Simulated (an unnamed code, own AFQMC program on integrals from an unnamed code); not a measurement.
# CH9N3Sn+ (doublet): AFQMC on the coupled-cluster ladder as a vertical ion, def2-SVP

Aim: compute CH9N3Sn+ (doublet) with auxiliary-field quantum Monte Carlo on the same integrals as coupled cluster, and set the energies side by side.

Method: def2-SVP, frozen cores; program: unnamed code, Gaussian basis, and an in-house AFQMC program on its integrals; all values are calculated.

The runs, in order: CCSD(T) on UHF; PBE (unrestricted); r2SCAN (unrestricted); PBE0 (unrestricted); B3LYP (unrestricted); wB97M-V (unrestricted); CCSD(T) on UHF; B2PLYP (unrestricted); MP2 on UHF; Phaseless AFQMC, CISD trial on UHF; CCSD(T) on ROHF.

1 further run of the same task is left out (it didn't finish).

### 1 The geometry

The geometry is that of the parent species, a PBE0/def2-SVP stationary point (not a proven minimum); the ion is not relaxed. No spin-orbit coupling is included. Elements past krypton take def2 core potentials.

14 atoms, charge 1, spin multiplicity 2.

Atoms are counted from 1 here; the program's logs count them from 0.

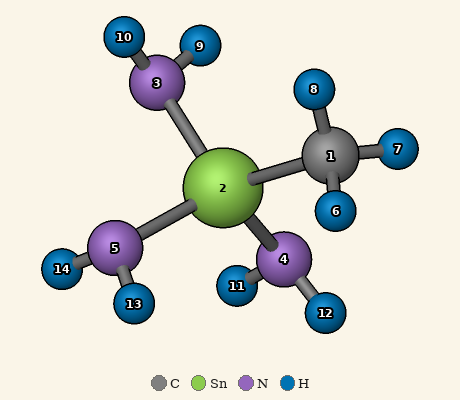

The geometry (carbon grey, tin green, nitrogen purple, hydrogen blue); atoms are numbered from 1 in the order of the file.

Coordinates:

```xyz
14
CH9N3Sn
C    -1.5628    1.2293   -0.0241
Sn    0.1444   -0.0699    0.0317
N     1.7098    0.3726    1.2554
N    -0.4786   -1.8679    0.7840
N     1.0281   -0.0128   -1.8116
H    -2.0671    1.1554   -0.9986
H    -2.2683    0.9478    0.7703
H    -1.2434    2.2698    0.1289
H     1.4622    0.3553    2.2426
H     2.1354    1.2755    1.0560
H     0.2320   -2.5956    0.7292
H    -1.3215   -2.2309    0.3430
H     0.3946   -0.2130   -2.5830
H     1.8223   -0.6448   -1.8949
```

### 2 CCSD(T) on UHF

in.yaml reads:

```yaml
crystal:
  periodic: [false, false, false]
  atoms:
    - {symbol: C, position_ang: [-1.562805, 1.229275, -0.024100]}
    - {symbol: Sn, position_ang: [0.144391, -0.069938, 0.031691]}
    - {symbol: N, position_ang: [1.709754, 0.372619, 1.255419]}
    - {symbol: N, position_ang: [-0.478562, -1.867930, 0.784013]}
    - {symbol: N, position_ang: [1.028107, -0.012795, -1.811600]}
    - {symbol: H, position_ang: [-2.067109, 1.155431, -0.998637]}
    - {symbol: H, position_ang: [-2.268317, 0.947807, 0.770319]}
    - {symbol: H, position_ang: [-1.243435, 2.269802, 0.128920]}
    - {symbol: H, position_ang: [1.462172, 0.355315, 2.242614]}
    - {symbol: H, position_ang: [2.135447, 1.275468, 1.055998]}
    - {symbol: H, position_ang: [0.231977, -2.595580, 0.729210]}
    - {symbol: H, position_ang: [-1.321507, -2.230868, 0.342990]}
    - {symbol: H, position_ang: [0.394589, -0.213007, -2.583014]}
    - {symbol: H, position_ang: [1.822299, -0.644800, -1.894925]}
basis:
  gaussian: {orbitals: def2-SVP}
total_charge: 1
magnetization: {spin_polarized: true, initial_magnetization: 1}
correlation: {method: ccsd_t, electrons: outside_noble_gas, hamiltonian_folder: ham}
```

Command:

```bash
$ dft run in.yaml --threads 1 --pin off --events-out ev --progress --plain --max-ram 24576MiB --backend cuda --devices 0, --max-vram 18GiB
```

Standard output:

```text
Functional definition: HF
  name "HF"
  cite "Fock, Z. Phys. 61, 126 (1930) doi:10.1007/BF01340294"
  parent pbe
  exchange = exact_x
  correlation = 0
1389 factors; integrals over basis functions are off by at most 1.3e-3 eV
mean field evaluation 1: about -11402.5481 eV, gradient 4.1e1 eV
mean field evaluation 2: about -11402.5607 eV, gradient 4.1e1 eV
mean field evaluation 4: about -11410.6573 eV, gradient 4.0e0 eV
mean field evaluation 8: about -11411.3176 eV, gradient 6.0e-1 eV
mean field evaluation 16: about -11402.5489 eV, gradient 4.1e1 eV
mean field evaluation 32: about -11411.3806 eV, gradient 1.1e-1 eV
mean field evaluation 64: about -11411.3710 eV, gradient 2.0e-1 eV
mean field evaluation 96: about -11410.4859 eV, gradient 1.9e-2 eV
mean field evaluation 128: about -11410.1062 eV, gradient 6.0e-1 eV
mean field evaluation 160: about -11410.4743 eV, gradient 2.1e-4 eV
mean field evaluation 192: about -11408.1183 eV, gradient 5.5e-2 eV
mean field evaluation 224: about -11411.3052 eV, gradient 4.1e-2 eV
mean field evaluation 256: about -11409.1963 eV, gradient 1.5e-1 eV
mean field evaluation 288: about -11410.2398 eV, gradient 3.2e0 eV
mean field -11411.38089654 eV, -419.3605130361 hartree, gradient 1.2e-6 eV, S^2 0.797408; 12 other end points of the search recorded, 0 dependent functions left out
determinant -11411.38089654 eV, -419.3605130361 hartree, with singles and doubles -11432.61016845 eV, -420.1406743891 hartree
determinant -11411.37300593 eV, -419.3602230616 hartree, with singles and doubles -11432.60866735 eV, -420.1406192248 hartree
determinant -11411.34067767 eV, -419.3590350200 hartree, with singles and doubles -11432.40696850 eV, -420.1332069286 hartree
determinant -11411.30526520 eV, -419.3577336355 hartree, with singles and doubles -11432.71678432 eV, -420.1445924502 hartree
determinant -11410.48589732 eV, -419.3276224214 hartree, with singles and doubles -11432.38910354 eV, -420.1325504036 hartree
determinant -11410.47431929 eV, -419.3271969367 hartree, with singles and doubles -11432.37681495 eV, -420.1320988059 hartree
determinant -11408.11868024 eV, -419.2406287982 hartree, with singles and doubles -11429.50231619 eV, -420.0264629250 hartree
determinant -11411.38089654 eV, -419.3605130361 hartree, with singles and doubles -11432.68145676 eV, -420.1432941861 hartree
determinant -11411.37300593 eV, -419.3602230616 hartree, with singles and doubles -11432.68054774 eV, -420.1432607803 hartree
determinant -11411.34067767 eV, -419.3590350200 hartree, with singles and doubles -11432.42655396 eV, -420.1339266809 hartree
determinant -11411.30526520 eV, -419.3577336355 hartree, with singles and doubles -11432.72236107 eV, -420.1447973920 hartree
determinant -11410.48589732 eV, -419.3276224214 hartree, with singles and doubles -11432.59625428 eV, -420.1401630527 hartree
determinant -11410.47431929 eV, -419.3271969367 hartree, with singles and doubles -11432.61828446 eV, -420.1409726467 hartree
mean field evaluation 320: about -11411.3053 eV, gradient 1.3e-4 eV
13 core orbitals not correlated: weight in the atoms' cores, before any rotation towards them, 0.944 or more for the frozen orbitals, at most 0.051 for the correlated occupied ones
reference -11411.30526519 eV, -419.3577336354 hartree; 16, 15 occupied and 98, 99 virtual orbitals, 1389 factors
second order -19.59294233 eV of doubles, -0.00000000 eV of singles
cycle   1  -20.49077997 eV  change    -1.1e0 eV  update   1.2e-1
cycle   2  -21.17855604 eV  change   -6.9e-1 eV  update   4.9e-2
cycle   3  -21.40557679 eV  change   -2.3e-1 eV  update   3.3e-2
cycle   4  -21.41415479 eV  change   -8.6e-3 eV  update   1.5e-2
cycle   5  -21.41151750 eV  change    2.6e-3 eV  update   6.2e-3
cycle   6  -21.41522073 eV  change   -3.7e-3 eV  update   2.5e-3
cycle   7  -21.41634819 eV  change   -1.1e-3 eV  update   1.3e-3
cycle   8  -21.41693809 eV  change   -5.9e-4 eV  update   6.9e-4
cycle   9  -21.41707150 eV  change   -1.3e-4 eV  update   4.2e-4
cycle  10  -21.41701732 eV  change    5.4e-5 eV  update   2.9e-4
cycle  11  -21.41713357 eV  change   -1.2e-4 eV  update   2.1e-4
cycle  12  -21.41714681 eV  change   -1.3e-5 eV  update   1.3e-4
cycle  13  -21.41714770 eV  change   -8.8e-7 eV  update   9.4e-5
cycle  14  -21.41711950 eV  change    2.8e-5 eV  update   5.7e-5
cycle  15  -21.41706531 eV  change    5.4e-5 eV  update   3.7e-5
cycle  16  -21.41707458 eV  change   -9.3e-6 eV  update   1.8e-5
cycle  17  -21.41708137 eV  change   -6.8e-6 eV  update   1.4e-5
perturbative correction -0.66340629 eV, -0.0243797315 hartree
WARN: these amplitudes may be one of several solutions (largest doubles amplitude 0.07, level shift 0.40 eV)
Total energy: -11433.38575285 eV, -420.1691765901 hartree
```

Wall time 20 s (1 × NVIDIA H100 80GB HBM3 with 1 thread of AMD EPYC 7R13 (Zen 3), shared host); peak host memory 3.1 GiB.

From the report: ⟨S²⟩ of the determinant 0.967 (pure doublet: 0.75); correlation -22.0805 eV; T1 0.027; largest double amplitude 0.07. The report flags that the cluster equations may have other roots.

This run also writes the integrals to the folder ham.

### 3 PBE (unrestricted)

Changes to in.yaml since step 2:

```diff
@@ -21,2 +21,3 @@
 magnetization: {spin_polarized: true, initial_magnetization: 1}
-correlation: {method: ccsd_t, electrons: outside_noble_gas, hamiltonian_folder: ham}
+hamiltonian: {xc: {name: PBE}}
+output: {orbitals: {seedname: orbitals}}
```

Command:

```bash
$ dft run in.yaml --threads 1 --pin off --events-out ev --progress --plain --max-ram 8192MiB --backend cpu
```

Standard output:

```text
Functional definition: PBE
  name "PBE"
  cite "Perdew, Burke & Ernzerhof, Phys. Rev. Lett. 77, 3865 (1996) doi:10.1103/PhysRevLett.77.3865"
  parent pbe
  parameter kappa = 0.804
  parameter beta = 0.06672455060314922
  exchange = pbe_x(kappa = kappa, mu = beta*pi^2/3)
  correlation = pbe_c(beta = beta)
1487 factors; their error is unknown
mean field evaluation 1: about -11433.9957 eV, gradient 8.6e1 eV
mean field evaluation 2: about -11355.8003 eV, gradient 1.3e2 eV
mean field evaluation 4: about -11462.8823 eV, gradient 2.2e1 eV
mean field evaluation 8: about -11463.2666 eV, gradient 1.9e1 eV
mean field evaluation 16: about -11465.9877 eV, gradient 7.4e-5 eV
mean field evaluation 32: about -11465.6349 eV, gradient 3.8e-5 eV
mean field -11465.98770746 eV, -421.3672763236 hartree, gradient 2.3e-5 eV, S^2 0.755125; 3 other end points of the search recorded, 0 dependent functions left out
reference -11465.98774926 eV, -421.3672778597 hartree; 29, 28 occupied and 98, 99 virtual orbitals, 1487 factors
Total energy: -11465.98774926 eV, -421.3672778597 hartree
```

Run time: 21 s. Hardware: 1 thread of AMD EPYC 7R13 (Zen 3), shared host; peak memory 3.1 GiB.

From the report: ⟨S²⟩ of the determinant 0.755 (pure doublet: 0.75).

### 4 r2SCAN (unrestricted)

Changes to in.yaml since step 3:

```diff
@@ -21,3 +21,2 @@
 magnetization: {spin_polarized: true, initial_magnetization: 1}
-hamiltonian: {xc: {name: PBE}}
-output: {orbitals: {seedname: orbitals}}
+hamiltonian: {xc: {name: r2SCAN}}
```

Launched as before.

Standard output:

```text
Functional definition: r2SCAN
  name "r2SCAN"
  cite "Furness, Kaplan, Ning, Perdew & Sun, J. Phys. Chem. Lett. 11, 8208 (2020) doi:10.1021/acs.jpclett.0c02405"
  cite "Furness, Kaplan, Ning, Perdew & Sun, J. Phys. Chem. Lett. 11, 9248 (2020) doi:10.1021/acs.jpclett.0c03077"
  parent r2scan
  parameter k0 = 0.174
  parameter k1 = 0.065
  parameter a1 = 4.9479
  exchange = r2scan_x(k0 = k0, k1 = k1, a1 = a1)
  correlation = r2scan_c
1487 factors; their error is unknown
mean field evaluation 1: about -11445.8469 eV, gradient 7.8e1 eV
mean field evaluation 2: about -11396.5548 eV, gradient 1.1e2 eV
mean field evaluation 4: about -11470.3771 eV, gradient 1.7e1 eV
mean field evaluation 8: about -11469.5665 eV, gradient 1.8e1 eV
mean field evaluation 16: about -11471.9430 eV, gradient 3.2e-2 eV
mean field evaluation 32: about -11471.9300 eV, gradient 2.1e-2 eV
mean field -11471.94300233 eV, -421.5861293734 hartree, gradient 2.1e-5 eV, S^2 0.763343; 5 other end points of the search recorded, 0 dependent functions left out
reference -11471.94301615 eV, -421.5861298813 hartree; 29, 28 occupied and 98, 99 virtual orbitals, 1487 factors
Total energy: -11471.94301615 eV, -421.5861298813 hartree
```

Run time: 61 s. Hardware: 1 thread of AMD EPYC 7R13 (Zen 3), shared host; peak memory 3.1 GiB.

From the report: ⟨S²⟩ of the determinant 0.763 (pure doublet: 0.75).

### 5 PBE0 (unrestricted)

Changes to in.yaml since step 4:

```diff
@@ -21,2 +21,3 @@
 magnetization: {spin_polarized: true, initial_magnetization: 1}
-hamiltonian: {xc: {name: r2SCAN}}
+hamiltonian: {xc: {name: PBE0}}
+output: {orbitals: {seedname: orbitals}}
```

Launched as before.

Standard output:

```text
Functional definition: PBE0
  name "PBE0"
  cite "Adamo & Barone, J. Chem. Phys. 110, 6158 (1999) doi:10.1063/1.478522"
  cite "Perdew, Burke & Ernzerhof, Phys. Rev. Lett. 77, 3865 (1996) doi:10.1103/PhysRevLett.77.3865"
  parent pbe
  parameter a = 0.25
  parameter kappa = 0.804
  parameter beta = 0.06672455060314922
  exchange = (1 - a)*pbe_x(kappa = kappa, mu = beta*pi^2/3) + a*exact_x
  correlation = pbe_c(beta = beta)
1389 factors; integrals over basis functions are off by at most 1.3e-3 eV
mean field evaluation 1: about -11446.0231 eV, gradient 6.9e1 eV
mean field evaluation 2: about -11428.5300 eV, gradient 8.7e1 eV
mean field evaluation 4: about -11465.8505 eV, gradient 6.9e0 eV
mean field evaluation 8: about -11466.0768 eV, gradient 5.6e-1 eV
mean field evaluation 16: about -11466.3440 eV, gradient 3.0e-2 eV
mean field evaluation 32: about -11466.3440 eV, gradient 1.7e-5 eV
mean field -11466.34402637 eV, -421.3803708021 hartree, gradient 1.7e-5 eV, S^2 0.772970; 3 other end points of the search recorded, 0 dependent functions left out
reference -11466.34405715 eV, -421.3803719331 hartree; 29, 28 occupied and 98, 99 virtual orbitals, 1389 factors
Total energy: -11466.34405715 eV, -421.3803719331 hartree
```

It took 20 s on 1 thread of AMD EPYC 7R13 (Zen 3), shared host; peak memory 3.1 GiB.

From the report: ⟨S²⟩ of the determinant 0.773 (pure doublet: 0.75).

### 6 B3LYP (unrestricted)

Changes to in.yaml since step 5:

```diff
@@ -21,3 +21,2 @@
 magnetization: {spin_polarized: true, initial_magnetization: 1}
-hamiltonian: {xc: {name: PBE0}}
-output: {orbitals: {seedname: orbitals}}
+hamiltonian: {xc: {name: B3LYP}}
```

Same command.

Standard output:

```text
Functional definition: B3LYP
  name "B3LYP"
  cite "Stephens, Devlin, Chabalowski & Frisch, J. Phys. Chem. 98, 11623 (1994) doi:10.1021/j100096a001"
  cite "Becke, Phys. Rev. A 38, 3098 (1988) doi:10.1103/PhysRevA.38.3098"
  cite "Lee, Yang & Parr, Phys. Rev. B 37, 785 (1988) doi:10.1103/PhysRevB.37.785"
  cite "Vosko, Wilk & Nusair, Can. J. Phys. 58, 1200 (1980) doi:10.1139/p80-159"
  parameter a0 = 0.2
  parameter ax = 0.72
  parameter ac = 0.81
  exchange = (1 - a0 - ax)*slater_x + ax*b88_x + a0*exact_x
  correlation = (1 - ac)*vwn_rpa_c + ac*lyp_c
1389 factors; integrals over basis functions are off by at most 1.3e-3 eV
mean field evaluation 1: about -11449.8723 eV, gradient 7.6e1 eV
mean field evaluation 2: about -11421.5718 eV, gradient 1.0e2 eV
mean field evaluation 4: about -11472.3510 eV, gradient 2.1e1 eV
mean field evaluation 8: about -11474.6035 eV, gradient 1.3e0 eV
mean field evaluation 16: about -11474.8196 eV, gradient 1.9e-2 eV
mean field evaluation 32: about -11474.8043 eV, gradient 3.0e-1 eV
mean field -11474.81956838 eV, -421.6918412260 hartree, gradient 3.1e-5 eV, S^2 0.766364; 3 other end points of the search recorded, 0 dependent functions left out
reference -11474.81984402 eV, -421.6918513554 hartree; 29, 28 occupied and 98, 99 virtual orbitals, 1389 factors
Total energy: -11474.81984402 eV, -421.6918513554 hartree
```

It took 19 s on 1 thread of AMD EPYC 7R13 (Zen 3), shared host; peak memory 3.1 GiB.

From the report: ⟨S²⟩ of the determinant 0.766 (pure doublet: 0.75).

### 7 wB97M-V (unrestricted)

Changes to in.yaml since step 6:

```diff
@@ -21,2 +21,3 @@
 magnetization: {spin_polarized: true, initial_magnetization: 1}
-hamiltonian: {xc: {name: B3LYP}}
+hamiltonian: {xc: {name: wB97M-V}}
+output: {orbitals: {seedname: orbitals}}
```

Launched as before.

Standard output:

```text
Functional definition: wB97M-V
  name "wB97M-V"
  cite "Mardirossian & Head-Gordon, J. Chem. Phys. 144, 214110 (2016) doi:10.1063/1.4952647"
  cite "Becke, J. Chem. Phys. 107, 8554 (1997) doi:10.1063/1.475007"
  cite "Vydrov & Van Voorhis, J. Chem. Phys. 133, 244103 (2010) doi:10.1063/1.3521275"
  # Of w^i u^j: cxij and so on, Table III.
  parameter omega = 0.3/bohr
  parameter cx = 0.15
  parameter cx01 = 1.007
  parameter cx10 = 0.259
  parameter css00 = 0.443
  parameter css04 = -1.437
  parameter css10 = -4.535
  parameter css20 = -3.390
  parameter css43 = 4.278
  parameter cos00 = 1.000
  parameter cos10 = 1.358
  parameter cos20 = 2.924
  parameter cos21 = -8.812
  parameter cos60 = -1.390
  parameter cos61 = 9.142
  parameter b = 6.0
  parameter c = 0.01
  gx(w, u) = 1 - cx + cx01*u + cx10*w
  gss(w, u) = css00 + css04*u^4 + css10*w + css20*w^2 + css43*w^4*u^3
  gos(w, u) = cos00 + cos10*w + (cos20 + cos21*u)*w^2 + (cos60 + cos61*u)*w^6
  exchange = spin_sum(e_x_unif_sr(omega)*gx(b97_w, b97_u_x)) + cx*exact_x_sr(omega) + exact_x_lr(omega)
  correlation = spin_sum(e_c_pw_mod_same_spin*gss(b97_w, b97_u_same))
      + integral(e_c_pw_mod_opposite_spin*gos(b97_w_opposite, b97_u_opposite)) + vv10(b, c)
1389 factors; integrals over basis functions are off by at most 1.3e-3 eV
383 factors; integrals over basis functions are off by at most 7.6e-6 eV
mean field evaluation 1: about -11453.1828 eV, gradient 5.9e1 eV
mean field evaluation 2: about -11454.0155 eV, gradient 5.7e1 eV
mean field evaluation 4: about -11467.7290 eV, gradient 3.0e0 eV
mean field evaluation 8: about -11467.9927 eV, gradient 5.2e-1 eV
mean field evaluation 16: about -11468.2135 eV, gradient 8.4e-1 eV
mean field evaluation 32: about -11468.2564 eV, gradient 5.1e-6 eV
mean field -11468.25644771 eV, -421.4506509901 hartree, gradient 5.1e-6 eV, S^2 0.793021; 4 other end points of the search recorded, 0 dependent functions left out
reference -11468.25649738 eV, -421.4506528151 hartree; 29, 28 occupied and 98, 99 virtual orbitals, 1389 factors
Total energy: -11468.25649738 eV, -421.4506528151 hartree
```

Run time: 66 s. Hardware: 1 thread of AMD EPYC 7R13 (Zen 3), shared host; peak memory 3.1 GiB.

From the report: ⟨S²⟩ of the determinant 0.793 (pure doublet: 0.75).

[end of part 1 of 2]
